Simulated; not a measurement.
**Ru: energy against the total moment**

Aim: map the energy of Ru against its total spin moment, held by a constraint, beside free and non-magnetic runs and runs in a field. The runs shown use PAW.

Computed with an electronic-structure code (DFT, PBEsol, PAW with the program's default frozen-core files, scalar-relativistic, unless a step's input says otherwise).

### 1 The starting structure

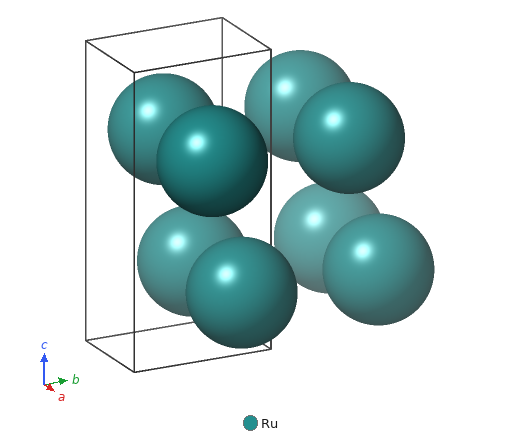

Start, viewed slightly off an axis; ruthenium teal. 2×2×1 cells are drawn.

Structure file:

```cif
data_structure
_symmetry_space_group_name_H-M 'P6_3/mmc'
_symmetry_Int_Tables_number 194
_cell_length_a 2.7058
_cell_length_b 2.7058
_cell_length_c 4.2819
_cell_angle_alpha 90.000
_cell_angle_beta 90.000
_cell_angle_gamma 120.000
_cell_volume 27.15
loop_
_atom_site_label
_atom_site_type_symbol
_atom_site_symmetry_multiplicity
_atom_site_Wyckoff_symbol
_atom_site_fract_x
_atom_site_fract_y
_atom_site_fract_z
_atom_site_occupancy
Ru1 Ru 2 c 0.33333 0.66667 0.25000 1
```

The file gives the conventional cell by its symmetry; the runs use the cell typed in the input.

Atoms are numbered in the order of the input: Ru1, Ru2.

### 2 Free moments from the typed start, PAW

File input.yaml:

```yaml
crystal:
  lattice:
    - [2.7058, 0.0, 0.0]
    - [-1.3529, 2.3432915376, 0.0]
    - [0.0, 0.0, 4.2819]
  atoms:
    - { symbol: Ru, position: [0.3333333333, 0.6666666667, 0.25], spin: 1.5 }
    - { symbol: Ru, position: [0.6666666667, 0.3333333333, 0.75], spin: 1.5 }
magnetization:
  spin_polarized: true
kpoints:
  mp_grid: { grid: [12, 12, 7] }
scf:
  occupations: { method: fermi_dirac, width: 0.1 }
  lower_state_search: "off"
hamiltonian:
  xc: pbesol
  pseudopotentials: { kind: paw }
output:
  forces: true
  stress: true
  eigenvalues: true
  populations: true
  dos: { projected: true, de: 0.1, e_range: [-8, 5] }
  write_density: true
  write_potential: true
  elf: true
  volumetric_format: npy
```

On the command line:

```sh
$ dft run input.yaml --threads 1 --pin off --max-ram 3072MiB --backend cpu --events-out ev --progress --plain --runs-dir out
```

Output (excerpt; [...] marks lines left out):

```text
[...]
Pseudopotentials: kind: paw
Pseudopotential: Ru, paw, valence charge 16, recommended cutoff 420 eV (normal)
Functional definition: PBEsol
[...]
Crystal: 2 atoms, lattice volume = 27.149 Å³
Basis set: ecut = 420 eV, 537 PW (Γ), exchange–correlation on 40×40×60 points (8 copies of the dense FFT grid, shifted against one another)
Bands: 22, of which v1, the nominal top of the filled ones, is band 16 counted from 1 (15 counted from 0)
Symmetry: 24 space group operations
Space group: P63/mmc (ITA 194), of the structure as read, at distance tolerance 3.0e-5 Å
Magnetic group: BNS 194.263 (UNI 1493), of the structure as read, at distance tolerance 3.0e-5 Å
k-points: 76 of 1008
[...]
Starting moments: Σ|m| = 3 μB on 2 of 2 sites
[...]
SCF iter   1: F=—  HF=-11633.967990 eV  |F-HF|=—  |Δ(HF+E_count)|=         —  Δρ=1.38e-1 (↑1.38e-1 ↓5.19e-2)  dr2=4.53e0  dr2_m=1.62e0  M=0.655 μB ∫|m|=0.666 μB  β_m=0.30  ethr=3.10e-3  ⟨swp⟩=5.0  Hψ=13296  notcnv=0
[...]
spin-set hold released at iteration 7 (site moments contracting): the magnetisation degrees of freedom join the quasi-Newton model from the next iteration; the mixer history was flushed
[...]
SCF iter  14: F=-11633.031554 eV  HF=-11633.031554 eV  |F-HF|=5.46e-12  |Δ(HF+E_count)|=   2.68e-9  Δρ=3.92e-7 (↑1.85e-7 ↓3.92e-7)  dr2=3.55e-11  dr2_m=1.44e-11  M=-0.000 μB ∫|m|=0.000 μB  ethr=1.74e-11  ⟨swp⟩=4.1  Hψ=16781  notcnv=0
WARN: the starting moments were not kept: the SCF closed with an absolute magnetisation of 3.1e-6 μB, where they sum to 3 μB in size (2 sites). That is at most 0.1 of that sum. Measured as dr2_m measures the in/out step, that magnetisation stands 1.3e-12 eV from none, at or under the [...]
SCF converged after 14 iterations
Magnetization: -0.0000 μB (16.0000 up, 16.0000 down)
Absolute magnetization: 0.0000 μB (∫|ρ↑−ρ↓|, with the PAW one-centre terms)
Spin contamination: 0.0000 ħ² per cell (⟨S²⟩ above its minimum at these occupations)
Per-site moments (μB) at R_I (Å): [(3.7836466318853496e-7, 1.0932509310100613), (3.783646632022642e-7, 1.0932509310100613)]
Free energy (F): -11633.031554 eV
[...]
E sigma→0 (E₀):  -11633.006781 eV
Entropy (-TS):   -0.049546 eV (-24.773 meV/atom)
Fermi energy:    23.403840 eV
[...]
--- Forces (eV/Å), atoms counted from 1 ---
  atom   1  Ru    -0.00000000    -0.00000000     0.00000000
  atom   2  Ru     0.00000000     0.00000000    -0.00000000
[...]
--- Stress (GPa, compression-positive) ---
       -6.066604       0.000000      -0.000000
        0.000000      -6.066604      -0.000000
       -0.000000      -0.000000      -6.513541
  P = ⅓ Tr σ = -6.2156 GPa (-62.156 kbar)
--- Band table (eV; the first three rows and the last of 152) ---
  k-point 0 ↑: bands = ["-49.6849", "-49.4782", "-20.1927", "-19.2569", "-19.2569", "-19.0855", "-19.0855", "-19.0382", "15.3202", "17.1388", "20.7693", "20.7693", "20.9504", "21.4555", "21.4555", "21.9910", "21.9910", "24.5779", "24.5779", "24.6159", "33.6463", "38.1279"]
[...]
--- Löwdin populations: 2 sites ---
  site symbol       q [e]    m [muB]
     0     Ru     15.9056    -0.0000
     1     Ru     15.9056    -0.0000
  spilling = 0.005899 (of n_electrons = 32.000000)
```

It took 7.1 s on 1 thread of Arm Neoverse V2, shared host; peak memory 0.32 GiB.

Read from it: total moment 0.00 μB; site moments Ru1 0.00, Ru2 0.00 μB; pressure -6.22 GPa; no gap.

States per cell in windows of 1 eV (zero at the Fermi level; grid of 0.10 eV, so sharp peaks spill over the borders):

```
from  to  total  Ru 4d  Ru 5s
  -9  -8   0.00   0.00   0.00
  -8  -7   0.08   0.00   0.07
  -7  -6   0.45   0.21   0.22
  -6  -5   2.87   2.38   0.44
  -5  -4   2.35   2.12   0.19
  -4  -3   2.23   2.07   0.12
  -3  -2   3.36   3.15   0.15
  -2  -1   2.78   2.56   0.15
  -1   0   1.82   1.67   0.09
   0   1   1.87   1.78   0.06
   1   2   3.14   3.01   0.10
   2   3   0.56   0.33   0.18
```

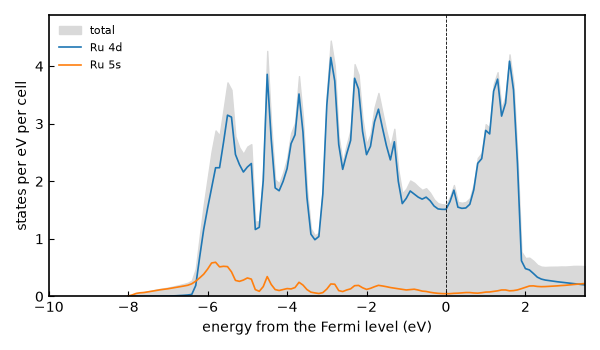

Density of states, total and projected.

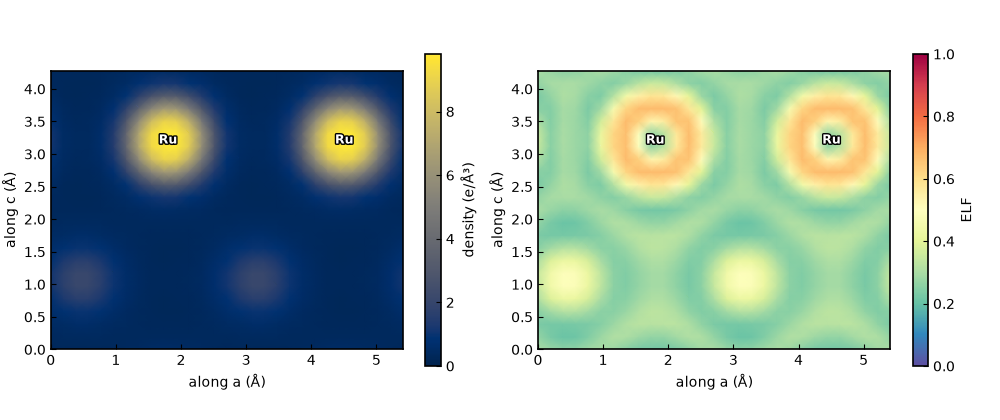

Density (left) and ELF (right) in a lattice plane of the grid's cell (edges 2.71 and 4.28 Å, at 0.333 of the third edge), which holds Ru. Only atoms in the plane are labelled. Both are smooth fields of the valence electrons: close to the nuclei they are not physical.

### 3 No spin polarisation, PAW

File input.yaml:

```yaml
crystal:
  lattice:
    - [2.7058, 0.0, 0.0]
    - [-1.3529, 2.3432915376, 0.0]
    - [0.0, 0.0, 4.2819]
  atoms:
    - { symbol: Ru, position: [0.3333333333, 0.6666666667, 0.25] }
    - { symbol: Ru, position: [0.6666666667, 0.3333333333, 0.75] }
kpoints:
  mp_grid: { grid: [12, 12, 7] }
scf:
  occupations: { method: fermi_dirac, width: 0.1 }
  lower_state_search: "off"
hamiltonian:
  xc: pbesol
  pseudopotentials: { kind: paw }
output:
  forces: true
  stress: true
  eigenvalues: true
  populations: true
  dos: { projected: true, de: 0.1, e_range: [-8, 5] }
```

On the command line:

```sh
$ dft run input.yaml --threads 1 --pin off --max-ram 3072MiB --backend cpu --events-out ev --progress --plain --runs-dir out
```

Output (excerpt; [...] marks lines left out):

```text
[...]
[... 3 set-up lines as earlier in the session ...]
[...]
Crystal: 2 atoms, lattice volume = 27.149 Å³
Basis set: ecut = 420 eV, 537 PW (Γ), exchange–correlation on 40×40×60 points (8 copies of the dense FFT grid, shifted against one another)
Bands: 20, of which v1, the nominal top of the filled ones, is band 16 counted from 1 (15 counted from 0)
[... 2 set-up lines as earlier in the session ...]
k-points: 76 of 1008
[...]
SCF iter   1: F=—  HF=-11633.035260 eV  |F-HF|=—  |Δ(HF+E_count)|=         —  Δρ=1.06e-2  dr2=1.92e-2  ethr=1.77e-3  ⟨swp⟩=5.0  Hψ=5875  notcnv=0
[...]
SCF iter   6: F=-11633.031554 eV  HF=-11633.031554 eV  |F-HF|=2.00e-10  |Δ(HF+E_count)|=   3.70e-9  Δρ=1.64e-6  dr2=3.34e-10  ethr=4.57e-11  ⟨swp⟩=1.6  Hψ=4707  notcnv=0
[...]
SCF converged after 6 iterations
Free energy (F): -11633.031554 eV
[...]
E sigma→0 (E₀):  -11633.006781 eV
Entropy (-TS):   -0.049546 eV (-24.773 meV/atom)
Fermi energy:    23.403848 eV
[...]
--- Forces (eV/Å), atoms counted from 1 ---
  atom   1  Ru     0.00000000    -0.00000000     0.00000000
  atom   2  Ru     0.00000000     0.00000000    -0.00000000
[...]
--- Stress (GPa, compression-positive) ---
       -6.066539       0.000000      -0.000000
        0.000000      -6.066539      -0.000000
       -0.000000      -0.000000      -6.513387
  P = ⅓ Tr σ = -6.2155 GPa (-62.155 kbar)
--- Band table (eV; the first three rows and the last of 76) ---
  k-point 0: bands = ["-49.6849", "-49.4782", "-20.1927", "-19.2568", "-19.2568", "-19.0855", "-19.0855", "-19.0382", "15.3202", "17.1388", "20.7693", "20.7693", "20.9504", "21.4555", "21.4555", "21.9910", "21.9910", "24.5779", "24.5779", "24.6159"]
[...]
--- Löwdin populations: 2 sites ---
  site symbol       q [e]
     0     Ru     15.9056
     1     Ru     15.9056
  spilling = 0.005899 (of n_electrons = 32.000000)
```

Wall time 1.9 s (1 thread of Arm Neoverse V2, shared host); peak memory 0.3 GiB.

Result: pressure -6.22 GPa; no gap.

States per cell in windows of 1 eV (zero at the Fermi level; grid of 0.10 eV, so sharp peaks spill over the borders):

```
from  to  total  Ru 4d  Ru 5s
  -9  -8   0.00   0.00   0.00
  -8  -7   0.08   0.00   0.07
  -7  -6   0.45   0.21   0.22
  -6  -5   2.87   2.38   0.44
  -5  -4   2.35   2.12   0.19
  -4  -3   2.23   2.07   0.12
  -3  -2   3.36   3.15   0.15
  -2  -1   2.78   2.56   0.15
  -1   0   1.82   1.67   0.09
   0   1   1.87   1.78   0.06
   1   2   3.14   3.01   0.10
   2   3   0.56   0.33   0.18
```

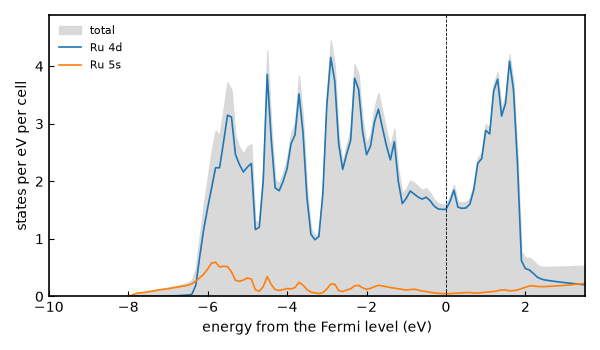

Density of states, total and projected.

### 4 Total moment held at 0 μB, PAW

Changes to input.yaml since step 3:

```diff
@@ -8,2 +8,6 @@
     - { symbol: Ru, position: [0.6666666667, 0.3333333333, 0.75] }
+magnetization:
+  spin_polarized: true
+  initial_magnetization: 0.0
+  spin_locking: { lock_magnetization: hard }
 kpoints:
@@ -20,3 +24 @@
   eigenvalues: true
-  populations: true
-  dos: { projected: true, de: 0.1, e_range: [-8, 5] }
```

On the command line:

```sh
$ dft run input.yaml --threads 1 --pin off --max-ram 3072MiB --backend cpu --events-out ev --progress --plain --runs-dir out
```

Output (excerpt; [...] marks lines left out):

```text
Warning: output.stress: scf.convergence.dr2_threshold = 1e-7 eV (the SCF's general default) is looser than the 2e-10 eV advised for a printed stress (1e-10 eV for each atom of the cell: 2). What an SCF threshold leaves in a stress goes as its square root, and in the free energy as the [...]
[... 3 set-up lines as earlier in the session ...]
[...]
Crystal: 2 atoms, lattice volume = 27.149 Å³
Basis set: ecut = 420 eV, 537 PW (Γ), exchange–correlation on 40×40×60 points (8 copies of the dense FFT grid, shifted against one another)
Bands: 20, of which v1, the nominal top of the filled ones, is band 16 counted from 1 (15 counted from 0)
[... 2 set-up lines as earlier in the session ...]
k-points: 76 of 1008
[...]
SCF converged after 7 iterations
Stability checked in part: among states of this total moment the steps that led to this state did not find it unstable. No probe was made; neither looks for a lower state of another moment (fixed_total_moment; see scf.lower_state_search)
Magnetization: 0.0000 μB (16.0000 up, 16.0000 down)
Absolute magnetization: 0.0000 μB (∫|ρ↑−ρ↓|)
Spin contamination: 0.0000 ħ² per cell (⟨S²⟩ above its minimum at these occupations)
Per-site moments (μB) at R_I (Å): [(0.0, 1.0932509310100613), (0.0, 1.0932509310100613)]
Free energy (F): -11633.031554 eV
[...]
E sigma→0 (E₀):  -11633.006781 eV
Entropy (-TS):   -0.049546 eV (-24.773 meV/atom)
Fermi energy:    23.403851 (↑ 23.403851, ↓ 23.403851) eV
[...]
--- Forces (eV/Å), atoms counted from 1 ---
  atom   1  Ru    -0.00000000    -0.00000000     0.00000000
  atom   2  Ru     0.00000000     0.00000000    -0.00000000
[...]
--- Stress (GPa, compression-positive) ---
       -6.066456       0.000000      -0.000000
        0.000000      -6.066456      -0.000000
       -0.000000      -0.000000      -6.513332
  P = ⅓ Tr σ = -6.2154 GPa (-62.154 kbar)
--- Band table (eV; the first three rows and the last of 152) ---
[... band rows left out ...]
[...]
```

Wall time 1.7 s (1 thread of Arm Neoverse V2, shared host); peak memory 0.3 GiB.

Result: total moment 0.00 μB; site moments Ru1 0.00, Ru2 0.00 μB; pressure -6.22 GPa; no gap.

### 5 Total moment held at 0.2 μB, PAW

Changes to input.yaml since step 4:

```diff
@@ -6,7 +6,7 @@
   atoms:
-    - { symbol: Ru, position: [0.3333333333, 0.6666666667, 0.25] }
-    - { symbol: Ru, position: [0.6666666667, 0.3333333333, 0.75] }
+    - { symbol: Ru, position: [0.3333333333, 0.6666666667, 0.25], spin: 0.1 }
+    - { symbol: Ru, position: [0.6666666667, 0.3333333333, 0.75], spin: 0.1 }
 magnetization:
   spin_polarized: true
-  initial_magnetization: 0.0
+  initial_magnetization: 0.2
   spin_locking: { lock_magnetization: hard }
```

On the command line:

```sh
$ dft run input.yaml --threads 1 --pin off --max-ram 3072MiB --backend cpu --events-out ev --progress --plain --runs-dir out
```

Output (excerpt; [...] marks lines left out):

```text
Warning: output.stress: scf.convergence.dr2_threshold = 1e-7 eV (the SCF's general default) is looser than the 2e-10 eV advised for a printed stress (1e-10 eV for each atom of the cell: 2). What an SCF threshold leaves in a stress goes as its square root, and in the free energy as the [...]
[... 3 set-up lines as earlier in the session ...]
[...]
Crystal: 2 atoms, lattice volume = 27.149 Å³
Basis set: ecut = 420 eV, 537 PW (Γ), exchange–correlation on 40×40×60 points (8 copies of the dense FFT grid, shifted against one another)
Bands: 21, of which v1, the nominal top of the filled ones, is band 16 counted from 1 (15 counted from 0)
[... 2 set-up lines as earlier in the session ...]
Magnetic group: BNS 194.263 (UNI 1493), of the structure as read, at distance tolerance 3.0e-5 Å
k-points: 76 of 1008
[...]
Starting moments: Σ|m| = 0.2 μB on 2 of 2 sites
[...]
SCF converged after 9 iterations
Stability checked in part: among states of this total moment the steps that led to this state did not find it unstable. No probe was made; neither looks for a lower state of another moment (fixed_total_moment; see scf.lower_state_search)
Magnetization: 0.2000 μB (16.1000 up, 15.9000 down)
Absolute magnetization: 0.2000 μB (∫|ρ↑−ρ↓|)
Spin contamination: 0.0000 ħ² per cell (⟨S²⟩ above its minimum at these occupations)
Per-site moments (μB) at R_I (Å): [(0.09173683773890291, 1.0932509310100613), (0.09173683773890286, 1.0932509310100613)]
Free energy (F): -11633.021568 eV
[...]
E sigma→0 (E₀):  -11632.996539 eV
Entropy (-TS):   -0.050058 eV (-25.029 meV/atom)
Fermi energy:    23.400453 (↑ 23.500566, ↓ 23.300340) eV
[...]
--- Forces (eV/Å), atoms counted from 1 ---
  atom   1  Ru     0.00000000    -0.00000000     0.00000000
  atom   2  Ru     0.00000000     0.00000000    -0.00000000
[...]
--- Stress (GPa, compression-positive) ---
       -5.882827       0.000000      -0.000000
        0.000000      -5.882827      -0.000000
       -0.000000      -0.000000      -6.492770
  P = ⅓ Tr σ = -6.0861 GPa (-60.861 kbar)
--- Band table (eV; the first three rows and the last of 152) ---
[... band rows left out ...]
[...]
```

It took 4.1 s on 1 thread of Arm Neoverse V2, shared host; peak memory 0.32 GiB.

Read from it: total moment 0.20 μB; site moments Ru1 0.09, Ru2 0.09 μB; pressure -6.09 GPa; no gap.

### 6 Total moment held at 0.4 μB, PAW

Changes to input.yaml since step 5:

```diff
@@ -6,7 +6,7 @@
   atoms:
-    - { symbol: Ru, position: [0.3333333333, 0.6666666667, 0.25], spin: 0.1 }
-    - { symbol: Ru, position: [0.6666666667, 0.3333333333, 0.75], spin: 0.1 }
+    - { symbol: Ru, position: [0.3333333333, 0.6666666667, 0.25], spin: 0.2 }
+    - { symbol: Ru, position: [0.6666666667, 0.3333333333, 0.75], spin: 0.2 }
 magnetization:
   spin_polarized: true
-  initial_magnetization: 0.2
+  initial_magnetization: 0.4
   spin_locking: { lock_magnetization: hard }
```

On the command line:

```sh
$ dft run input.yaml --threads 1 --pin off --max-ram 3072MiB --backend cpu --events-out ev --progress --plain --runs-dir out
```

Output (excerpt; [...] marks lines left out):

```text
Warning: output.stress: scf.convergence.dr2_threshold = 1e-7 eV (the SCF's general default) is looser than the 2e-10 eV advised for a printed stress (1e-10 eV for each atom of the cell: 2). What an SCF threshold leaves in a stress goes as its square root, and in the free energy as the [...]
[... 3 set-up lines as earlier in the session ...]
[...]
Crystal: 2 atoms, lattice volume = 27.149 Å³
Basis set: ecut = 420 eV, 537 PW (Γ), exchange–correlation on 40×40×60 points (8 copies of the dense FFT grid, shifted against one another)
Bands: 21, of which v1, the nominal top of the filled ones, is band 16 counted from 1 (15 counted from 0)
[... 2 set-up lines as earlier in the session ...]
Magnetic group: BNS 194.263 (UNI 1493), of the structure as read, at distance tolerance 3.0e-5 Å
k-points: 76 of 1008
[...]
Starting moments: Σ|m| = 0.4 μB on 2 of 2 sites
[...]
Stability checked in part: among states of this total moment the steps that led to this state did not find it unstable. No probe was made; neither looks for a lower state of another moment (fixed_total_moment; see scf.lower_state_search)
Magnetization: 0.4000 μB (16.2000 up, 15.8000 down)
Absolute magnetization: 0.4000 μB (∫|ρ↑−ρ↓|, with the PAW one-centre terms)
Spin contamination: 0.0001 ħ² per cell (⟨S²⟩ above its minimum at these occupations)
Per-site moments (μB) at R_I (Å): [(0.18332845389078123, 1.0932509310100613), (0.18332845389078128, 1.0932509310100613)]
Free energy (F): -11632.991663 eV
[...]
E sigma→0 (E₀):  -11632.964834 eV
Entropy (-TS):   -0.053660 eV (-26.830 meV/atom)
Fermi energy:    23.396269 (↑ 23.593581, ↓ 23.198957) eV
[...]
--- Forces (eV/Å), atoms counted from 1 ---
  atom   1  Ru    -0.00000000    -0.00000000     0.00000000
  atom   2  Ru     0.00000000     0.00000000    -0.00000000
[...]
--- Stress (GPa, compression-positive) ---
       -5.326006       0.000000      -0.000000
        0.000000      -5.326006      -0.000000
       -0.000000      -0.000000      -6.403774
  P = ⅓ Tr σ = -5.6853 GPa (-56.853 kbar)
--- Band table (eV; the first three rows and the last of 152) ---
[... band rows left out ...]
[...]
```

It took 4 s on 1 thread of Arm Neoverse V2, shared host; peak memory 0.32 GiB.

Result: total moment 0.40 μB; site moments Ru1 0.18, Ru2 0.18 μB; pressure -5.69 GPa; no gap.

### 7 Total moment held at 0.7 μB, PAW

Changes to input.yaml since step 6:

```diff
@@ -6,7 +6,7 @@
   atoms:
-    - { symbol: Ru, position: [0.3333333333, 0.6666666667, 0.25], spin: 0.2 }
-    - { symbol: Ru, position: [0.6666666667, 0.3333333333, 0.75], spin: 0.2 }
+    - { symbol: Ru, position: [0.3333333333, 0.6666666667, 0.25], spin: 0.35 }
+    - { symbol: Ru, position: [0.6666666667, 0.3333333333, 0.75], spin: 0.35 }
 magnetization:
   spin_polarized: true
-  initial_magnetization: 0.4
+  initial_magnetization: 0.7
   spin_locking: { lock_magnetization: hard }
```

On the command line:

```sh
$ dft run input.yaml --threads 1 --pin off --max-ram 3072MiB --backend cpu --events-out ev --progress --plain --runs-dir out
```

Output (excerpt; [...] marks lines left out):

```text
Warning: output.stress: scf.convergence.dr2_threshold = 1e-7 eV (the SCF's general default) is looser than the 2e-10 eV advised for a printed stress (1e-10 eV for each atom of the cell: 2). What an SCF threshold leaves in a stress goes as its square root, and in the free energy as the [...]
[... 3 set-up lines as earlier in the session ...]
[...]
Crystal: 2 atoms, lattice volume = 27.149 Å³
Basis set: ecut = 420 eV, 537 PW (Γ), exchange–correlation on 40×40×60 points (8 copies of the dense FFT grid, shifted against one another)
Bands: 21, of which v1, the nominal top of the filled ones, is band 16 counted from 1 (15 counted from 0)
[... 2 set-up lines as earlier in the session ...]
Magnetic group: BNS 194.263 (UNI 1493), of the structure as read, at distance tolerance 3.0e-5 Å
k-points: 76 of 1008
[...]
Starting moments: Σ|m| = 0.7 μB on 2 of 2 sites
[...]
Stability checked in part: among states of this total moment the steps that led to this state did not find it unstable. No probe was made; neither looks for a lower state of another moment (fixed_total_moment; see scf.lower_state_search)
Magnetization: 0.7000 μB (16.3500 up, 15.6500 down)
Absolute magnetization: 0.7000 μB (∫|ρ↑−ρ↓|, with the PAW one-centre terms)
Spin contamination: 0.0003 ħ² per cell (⟨S²⟩ above its minimum at these occupations)
Per-site moments (μB) at R_I (Å): [(0.3201911265612141, 1.0932509310100613), (0.320191126561214, 1.0932509310100613)]
Free energy (F): -11632.913599 eV
[...]
E sigma→0 (E₀):  -11632.882699 eV
Entropy (-TS):   -0.061798 eV (-30.899 meV/atom)
Fermi energy:    23.400149 (↑ 23.718328, ↓ 23.081970) eV
[...]
--- Forces (eV/Å), atoms counted from 1 ---
  atom   1  Ru     0.00000000    -0.00000000     0.00000000
  atom   2  Ru     0.00000000     0.00000000    -0.00000000
[...]
--- Stress (GPa, compression-positive) ---
       -4.099694       0.000000      -0.000000
        0.000000      -4.099694      -0.000000
       -0.000000      -0.000000      -5.772746
  P = ⅓ Tr σ = -4.6574 GPa (-46.574 kbar)
--- Band table (eV; the first three rows and the last of 152) ---
[... band rows left out ...]
[...]
```

Run time: 3.9 s. Hardware: 1 thread of Arm Neoverse V2, shared host; peak memory 0.32 GiB.

Result: total moment 0.70 μB; site moments Ru1 0.32, Ru2 0.32 μB; pressure -4.66 GPa; no gap.

[end of part 1 of 2]
